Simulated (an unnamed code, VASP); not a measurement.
# FeGe in two plane-wave programs

Aim: how closely do two programs agree when they are given the same cell, functional and k mesh? The cell comes out of the VASP series on this material, whose earlier steps may have relaxed, scaled or displaced it; both programs get it as it stands.

Main program and level: unnamed code; plane waves, with VASP 6.6.1 beside it; relaxation of cell and atoms at PBE, DFT+U.

### 1. Set-up

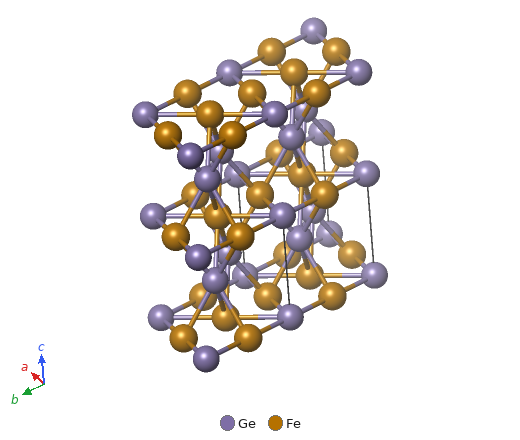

The cell as given, from a free direction (germanium purple, iron orange). 1×2×2 cells are drawn. Some periodic images of atoms are drawn too.

### 2. VASP: relaxation of cell and atoms, PBE, DFT+U

The relaxed volume is the usual yardstick between codes: its relative difference is about their pressure difference at one cell divided by the bulk modulus.

Lines of VASP's logs that name or quote its potential files are left out.

INCAR reads:

```
SYSTEM = FeGe
PREC = Accurate
ENCUT = 450
EDIFF = 1E-07
NELM = 100
ISMEAR = 1
SIGMA = 0.15
LREAL = .FALSE.
ALGO = Normal
GGA = PE
NBANDS = 43
ISPIN = 2
MAGMOM = 0 0 0 3 3 3
LDAU = .TRUE.
LDAUTYPE = 2
LDAUL = -1 2
LDAUU = 0 5.3
LDAUJ = 0 0
LDAUPRINT = 1
LASPH = .TRUE.
LMAXMIX = 4
LORBIT = 11
LWAVE = .FALSE.
LCHARG = .FALSE.
KPAR = 4
IBRION = 2
NSW = 50
ISIF = 3
EDIFFG = -0.002
```

POSCAR reads:

```
FeGe
1.0
    5.2077081897      0.0000000000      0.0000000000
   -2.6038540948      4.5100075877      0.0000000000
    0.0000000000      0.0000000000      4.3161929536
Ge Fe
3 3
Direct
    0.6666666667      0.3333333333      0.5000000000
    0.3333333333      0.6666666667      0.5000000000
    0.0000000000      0.0000000000      0.0000000000
    0.0000000000      0.5000000000      0.0000000000
    0.5000000000      0.5000000000      0.0000000000
    0.5000000000      0.0000000000      0.0000000000
```

KPOINTS reads:

```
Automatic mesh
0
Gamma
8 8 10
0 0 0
```

The projector-augmented-wave data sets are Ge_d and Fe (PBE family, release 64).

The run is started by

```
> mpirun -np 4 vasp_std
```

Numbers of over 12 decimals in the logs are rounded to 6 here.

What it wrote:

```text
[banner, memory and clock lines left out]
running    4 mpi-ranks, on    1 nodes
 distrk:  each k-point on    1 cores,    4 groups
 distr:  one band on    1 cores,    1 groups

 POSCAR found type information on POSCAR GeFe
 POSCAR found :  2 types and       6 ions
 LDA part: xc-table for (Slater+PW92), standard interpolation
 POSCAR, INCAR and KPOINTS ok, starting setup
 FFT: planning ... GRIDC
 FFT: planning ... GRID_SOFT
 FFT: planning ... GRID
 WAVECAR not read
 entering main loop
       N       E                     dE             d eps       ncg     rms          rms(c)
DAV:   1     0.635540340572E+03    0.63554E+03   -0.27229E+04 11857   0.342E+03
DAV:   2     0.951406361687E+02   -0.54040E+03   -0.51662E+03 10320   0.780E+02
DAV:   3    -0.199562046162E+02   -0.11510E+03   -0.11025E+03 10364   0.228E+02
DAV:   4    -0.280896534871E+02   -0.81334E+01   -0.79662E+01 12458   0.687E+01
DAV:   5    -0.282962660960E+02   -0.20661E+00   -0.20578E+00 12016   0.116E+01    0.224E+01
DAV:   6    -0.289072639241E+02   -0.61100E+00   -0.52523E+01 12074   0.713E+01    0.242E+01
DAV:   7    -0.268925583770E+02    0.20147E+01   -0.11697E+01 11458   0.403E+01    0.877E+00
DAV:   8    -0.271745865002E+02   -0.28203E+00   -0.13336E+00 12506   0.653E+00    0.424E+00
DAV:   9    -0.273845778951E+02   -0.20999E+00   -0.66015E-01 15157   0.511E+00    0.183E+00
DAV:  10    -0.275127642269E+02   -0.12819E+00   -0.20816E-01 12939   0.272E+00    0.141E+00
DAV:  11    -0.275953119643E+02   -0.82548E-01   -0.17152E-01 13141   0.281E+00    0.788E-01
DAV:  12    -0.276404382071E+02   -0.45126E-01   -0.67598E-02 13940   0.165E+00    0.432E-01
DAV:  13    -0.276559601013E+02   -0.15522E-01   -0.45373E-02 12632   0.110E+00    0.147E-01
DAV:  14    -0.276568509941E+02   -0.89089E-03   -0.49123E-03 10645   0.492E-01    0.121E-01
DAV:  15    -0.276572923562E+02   -0.44136E-03   -0.69197E-04 13125   0.174E-01    0.769E-02
DAV:  16    -0.276574285897E+02   -0.13623E-03   -0.55118E-04 12908   0.164E-01    0.314E-02
DAV:  17    -0.276574662447E+02   -0.37655E-04   -0.83152E-05 12650   0.709E-02    0.167E-02
DAV:  18    -0.276574812524E+02   -0.15008E-04   -0.25080E-05 12429   0.350E-02    0.102E-02
DAV:  19    -0.276574891219E+02   -0.78695E-05   -0.20180E-05 13074   0.310E-02    0.618E-03
DAV:  20    -0.276574904050E+02   -0.12831E-05   -0.62765E-06 11249   0.162E-02    0.325E-03
DAV:  21    -0.276574899313E+02    0.47362E-06   -0.79724E-07  8870   0.563E-03    0.100E-03
DAV:  22    -0.276574898210E+02    0.11035E-06   -0.88800E-08  6435   0.281E-03    0.787E-04
DAV:  23    -0.276574897745E+02    0.46475E-07   -0.29116E-08  5340   0.165E-03
   1 F= -.27657490E+02 E0= -.27658032E+02  d E =-.276575E+02  mag=     8.6523
 curvature:   0.00 expect dE= 0.000E+00 dE for cont linesearch  0.000E+00
 trial: gam= 0.00000 g(F)=  0.308E-48 g(S)=  0.579E-03 ort = 0.000E+00 (trialstep = 0.100E+01)
 search vector abs. value=  0.579E-03
 bond charge predicted
       N       E                     dE             d eps       ncg     rms          rms(c)
DAV:   1    -0.276671849557E+02   -0.96951E-02   -0.15827E-01 10934   0.503E+00    0.679E-01
DAV:   2    -0.276600258996E+02    0.71591E-02   -0.30569E-02 11510   0.226E+00    0.528E-01
DAV:   3    -0.276585146508E+02    0.15112E-02   -0.39701E-03 12117   0.887E-01    0.262E-01
DAV:   4    -0.276579530855E+02    0.56157E-03   -0.11921E-03 13525   0.274E-01    0.100E-01
DAV:   5    -0.276577387936E+02    0.21429E-03   -0.33415E-04 13490   0.187E-01    0.354E-02
DAV:   6    -0.276577155285E+02    0.23265E-04   -0.71278E-05 12845   0.948E-02    0.160E-02
DAV:   7    -0.276577139120E+02    0.16165E-05   -0.47665E-06 12226   0.230E-02    0.853E-03
DAV:   8    -0.276577145033E+02   -0.59124E-06   -0.67051E-07 11434   0.775E-03    0.392E-03
DAV:   9    -0.276577144137E+02    0.89580E-07   -0.52355E-08  5382   0.208E-03
   2 F= -.27657714E+02 E0= -.27658209E+02  d E =-.224639E-03  mag=     8.6593
 trial-energy change:   -0.000225  1 .order   -0.000244   -0.000579    0.000091
 step:   0.8409(harm=  0.8642)  dis= 0.00000  next Energy=   -27.657722 (dE=-0.232E-03)
 bond charge predicted
       N       E                     dE             d eps       ncg     rms          rms(c)
DAV:   1    -0.276579629785E+02   -0.24848E-03   -0.39899E-03 10950   0.794E-01    0.108E-01
DAV:   2    -0.276577798681E+02    0.18311E-03   -0.78477E-04 11528   0.362E-01    0.842E-02
DAV:   3    -0.276577423844E+02    0.37484E-04   -0.10226E-04 12168   0.142E-01    0.419E-02
DAV:   4    -0.276577291547E+02    0.13230E-04   -0.30523E-05 13527   0.438E-02    0.161E-02
DAV:   5    -0.276577245503E+02    0.46044E-05   -0.86178E-06 13471   0.300E-02    0.568E-03
DAV:   6    -0.276577244583E+02    0.91986E-07   -0.18363E-06 12957   0.152E-02    0.256E-03
DAV:   7    -0.276577247657E+02   -0.30732E-06   -0.11095E-07  5617   0.374E-03    0.130E-03
DAV:   8    -0.276577246868E+02    0.78848E-07   -0.29171E-08  5226   0.165E-03
   3 F= -.27657725E+02 E0= -.27658228E+02  d E =-.234912E-03  mag=     8.6582
 curvature:  -0.42 expect dE=-0.659E-06 dE for cont linesearch -0.175E-07
 trial: gam= 0.01121 g(F)=  0.579E-48 g(S)=  0.157E-05 ort =-0.492E-05 (trialstep = 0.968E+00)
 search vector abs. value=  0.153E-05
 reached required accuracy - stopping structural energy minimisation
```

From OUTCAR (step 2):

```text
ion  position               nearest neighbor table
   1  0.667  0.333  0.500-   6 2.63   6 2.63   4 2.63   4 2.63   5 2.63   5 2.63
   2  0.333  0.667  0.500-   6 2.63   6 2.63   4 2.63   4 2.63   5 2.63   5 2.63
   3  0.000  0.000  0.000-   4 2.60   4 2.60   5 2.60   5 2.60   6 2.60   6 2.60
   4  0.000  0.500  0.000-   3 2.60   3 2.60   6 2.60   6 2.60   5 2.60   5 2.60   2 2.63   2 2.63
                             1 2.63   1 2.63
   5  0.500  0.500  0.000-   6 2.60   6 2.60   3 2.60   3 2.60   4 2.60   4 2.60   2 2.63   2 2.63
                             1 2.63   1 2.63
   6  0.500  0.000  0.000-   5 2.60   5 2.60   4 2.60   4 2.60   3 2.60   3 2.60   2 2.63   2 2.63
                             1 2.63   1 2.63

  LATTYP: Found a hexagonal cell.
 ALAT       =     5.2077081897
 C/A-ratio  =     0.8288085270

 Subroutine GETGRP returns: Found 24 space group operations
 (whereof 24 operations were pure point group operations)

The static configuration has the point symmetry D_6h.

 Found     60 irreducible k-points:

   k-points           NKPTS =     60   k-points in BZ     NKDIM =     60   number of bands    NBANDS=     43

   dimension x,y,z NGX =    36 NGY =   36 NGZ =   30
   dimension x,y,z NGXF=    72 NGYF=   72 NGZF=   60

   ENCUT  =  450.0 eV  33.07 Ry    5.75 a.u.   9.01  9.01  7.47*2*pi/ulx,y,z

   NELECT =      66.0000    total number of electrons

 k-points in reciprocal lattice and weights: Automatic mesh
   0.00000000  0.00000000  0.00000000       0.002
   0.12500000  0.00000000  0.00000000       0.009
   0.25000000  0.00000000  0.00000000       0.009
   0.37500000  0.00000000  0.00000000       0.009
   0.50000000  0.00000000  0.00000000       0.005
   0.12500000  0.12500000  0.00000000       0.009
   0.25000000  0.12500000  0.00000000       0.019
   0.37500000  0.12500000  0.00000000       0.019
   0.25000000  0.25000000  0.00000000       0.009
[...]
0.25000000  0.25000000  0.50000000       0.009
   0.37500000  0.25000000  0.50000000       0.009

atom =   4  type =  2  l = 2

 onsite density matrix

spin component  1

  0.9419  0.0000 -0.0032  0.0000  0.0008
  0.0000  0.9448 -0.0000 -0.0021  0.0000
 -0.0032 -0.0000  0.9274 -0.0000 -0.0019
  0.0000 -0.0021 -0.0000  0.9424  0.0000
  0.0008  0.0000 -0.0019  0.0000  0.9410

spin component  2

  0.2660 -0.0000 -0.0830 -0.0000 -0.1694
 -0.0000  0.0682 -0.0000  0.0169 -0.0000
 -0.0830 -0.0000  0.7237  0.0000 -0.0479
 -0.0000  0.0169  0.0000  0.0877 -0.0000
 -0.1694 -0.0000 -0.0479 -0.0000  0.4615

 occupancies and eigenvectors

[...]
o =  0.0974  v =  0.0000  0.0000  0.0000  0.0000  0.0000  0.0000  1.0000 -0.0000  0.0000 -0.0000      0.0000  0.0000  0.0000  0.0000  0.0000  0.0000  0.0000  0.0000  0.0000  0.0000
  o =  0.1521  v =  0.0000  0.0000  0.0000  0.0000  0.0000  0.0000 -0.0000  0.1654  0.0000 -0.9862      0.0000  0.0000  0.0000  0.0000  0.0000  0.0000  0.0000  0.0000  0.0000  0.0000
  o =  0.5593  v =  0.0000  0.0000  0.0000  0.0000  0.0000 -1.0000  0.0000 -0.0000  0.0000 -0.0000      0.0000  0.0000  0.0000  0.0000  0.0000  0.0000  0.0000  0.0000  0.0000  0.0000
  o =  0.7397  v =  0.0000  0.0000  0.0000  0.0000  0.0000  0.0000 -0.0000 -0.9862  0.0000 -0.1654      0.0000  0.0000  0.0000  0.0000  0.0000  0.0000  0.0000  0.0000  0.0000  0.0000
  o =  0.9265  v =  0.0000 -0.0000  0.9737 -0.0000 -0.2277  0.0000  0.0000  0.0000  0.0000  0.0000      0.0000  0.0000  0.0000  0.0000  0.0000  0.0000  0.0000  0.0000  0.0000  0.0000
  o =  0.9405  v =  1.0000 -0.0000 -0.0000 -0.0000  0.0000  0.0000  0.0000  0.0000  0.0000  0.0000      0.0000  0.0000  0.0000  0.0000  0.0000  0.0000  0.0000  0.0000  0.0000  0.0000
  o =  0.9412  v = -0.0000 -1.0000 -0.0000  0.0000 -0.0000  0.0000  0.0000  0.0000  0.0000  0.0000      0.0000  0.0000  0.0000  0.0000  0.0000  0.0000  0.0000  0.0000  0.0000  0.0000
  o =  0.9432  v =  0.0000  0.0000 -0.2277  0.0000 -0.9737  0.0000  0.0000  0.0000  0.0000  0.0000      0.0000  0.0000  0.0000  0.0000  0.0000  0.0000  0.0000  0.0000  0.0000  0.0000
  o =  0.9460  v =  0.0000  0.0000  0.0000  1.0000  0.0000  0.0000  0.0000  0.0000  0.0000  0.0000      0.0000  0.0000  0.0000  0.0000  0.0000  0.0000  0.0000  0.0000  0.0000  0.0000

 average (electrostatic) potential at core
       1 -73.7523       2 -73.7523       3 -73.5610       4 -44.0450       5 -44.0450
       6 -44.0450

 E-fermi :   5.6047

 spin component 1
 k-point     1 :       0.0000    0.0000    0.0000
  band No.  band energies     occupation
    ...
     34       2.5813      1.00000
     35       2.9323      1.00000
     36       2.9323      1.00000
     37       4.5801      1.00000
     38       4.5801      1.00000
     39       7.3726     -0.00000
     40       8.2237     -0.00000
     41       9.3069      0.00000
     42       9.3069      0.00000
     43       9.3145      0.00000

 k-point     2 :       0.1250    0.0000    0.0000
  band No.  band energies     occupation
    ...
     34       2.8471      1.00000
     35       3.0987      1.00000
     36       3.5577      1.00000
     37       4.8742      1.00000
     38       5.0429      1.00000
     39       7.5494     -0.00000
     40       8.1181     -0.00000
     41       8.8106      0.00000
     42       8.8172      0.00000
     43       9.2723      0.00000

 k-point     3 :       0.2500    0.0000    0.0000
  band No.  band energies     occupation
    ...
     32       1.3673      1.00000
     33       1.6351      1.00000
     34       3.2385      1.00000
     35       3.4561      1.00000
     36       4.0794      1.00000
     37       5.6496      0.25857
     38       5.9799     -0.00115
     39       7.5184     -0.00000
     40       7.7232     -0.00000
     41       8.2312     -0.00000
    ...

 k-point     4 :       0.3750    0.0000    0.0000
  band No.  band energies     occupation
    ...
     32       1.2152      1.00000
     33       1.3163      1.00000
     34       3.2869      1.00000
     35       4.2142      1.00000
     36       4.6899      1.00000
     37       6.1319     -0.00000
     38       6.4973     -0.00000
     39       6.6011     -0.00000
     40       7.5617     -0.00000
     41       8.0639     -0.00000
    ...

 k-point     5 :       0.5000    0.0000    0.0000
  band No.  band energies     occupation
    ...
     33       1.2331      1.00000
     34       3.2977      1.00000
     35       4.7708      1.00000
     36       5.3517      1.01916
     37       5.4992      0.96083
     38       5.8348     -0.02610
     39       7.1570     -0.00000
     40       7.9072     -0.00000
     41       8.0162     -0.00000
     42       8.3327     -0.00000
    ...

 k-point     6 :       0.1250    0.1250    0.0000
  band No.  band energies     occupation
    ...
     33       1.7187      1.00000
     34       3.2737      1.00000
     35       3.3015      1.00000
     36       3.7789      1.00000
     37       5.4008      1.03316
     38       5.8255     -0.02886
     39       7.7955     -0.00000
     40       7.9141     -0.00000
     41       8.1170     -0.00000
     42       8.4642     -0.00000
    ...

  Total       -0.0073370     -0.0073370      0.0093724     -0.0000000     -0.0000000      0.0000000
  in kB       -0.1155963     -0.1155963      0.1476647     -0.0000000     -0.0000000      0.0000000
  external PRESSURE =      -0.0278426 kB  Pullay stress =       0.0000000 kB

  energy-cutoff  :      450.00
  volume of cell :      101.69
      direct lattice vectors                 reciprocal lattice vectors
     5.212936050  0.000000000 -0.000000000     0.191830475  0.110753377  0.000000000
    -2.606468025  4.514535048 -0.000000000    -0.000000000  0.221506753  0.000000000
     0.000000000 -0.000000000  4.321071067     0.000000000  0.000000000  0.231424104

 POSITION                                       TOTAL-FORCE (eV/Angst)
 -----------------------------------------------------------------------------------
      2.60647      1.50485      2.16054         0.000000      0.000000     -0.000000
     -0.00000      3.00969      2.16054        -0.000000     -0.000000      0.000000
      0.00000     -0.00000      4.32107         0.000000      0.000000      0.000000
     -1.30323      2.25727      4.32107         0.000000      0.000000      0.000000
      1.30323      2.25727      4.32107         0.000000      0.000000      0.000000
      2.60647      0.00000      4.32107         0.000000      0.000000      0.000000
 -----------------------------------------------------------------------------------
    total drift:                                0.000000      0.000000     -0.000000

  FREE ENERGIE OF THE ION-ELECTRON SYSTEM (eV)
  ---------------------------------------------------
  free  energy   TOTEN  =       -27.6577246868 eV

  energy  without entropy=      -27.6592342781  energy(sigma->0) =      -27.65822788

 reached required accuracy - stopping structural energy minimisation

 total charge
# of ion       s       p       d       tot
------------------------------------------
    1        1.180   1.074  10.021  12.275
    2        1.180   1.074  10.021  12.275
    3        1.185   1.104  10.007  12.295
    4        0.393   0.456   6.278   7.127
    5        0.393   0.456   6.278   7.127
    6        0.393   0.456   6.278   7.127
--------------------------------------------------
tot          4.725   4.618  48.885  58.228

 magnetization (x)
# of ion       s       p       d       tot
------------------------------------------
    1        0.013  -0.066  -0.002  -0.055
    2        0.013  -0.066  -0.002  -0.055
    3        0.014  -0.209   0.000  -0.195
    4        0.016  -0.007   3.087   3.096
    5        0.016  -0.007   3.087   3.096
    6        0.016  -0.007   3.087   3.096
--------------------------------------------------
tot          0.087  -0.361   9.259   8.985

[... 6 further parts left out ...]
```

(Part 1 of 2 ends here.)

[Lines on the potential files, build, host, timing and source positions are cut from VASP's logs without a mark.]

[Logs are printed without paths, hosts, clocks, repeated set-up lines and the standing remarks that a program may print on its own settings, such as how far it seeks lower states.]

[Hosts, paths, dates, database ids (printed as entryN), source tags and the programs' standing remarks are cut or masked in the printed files.]
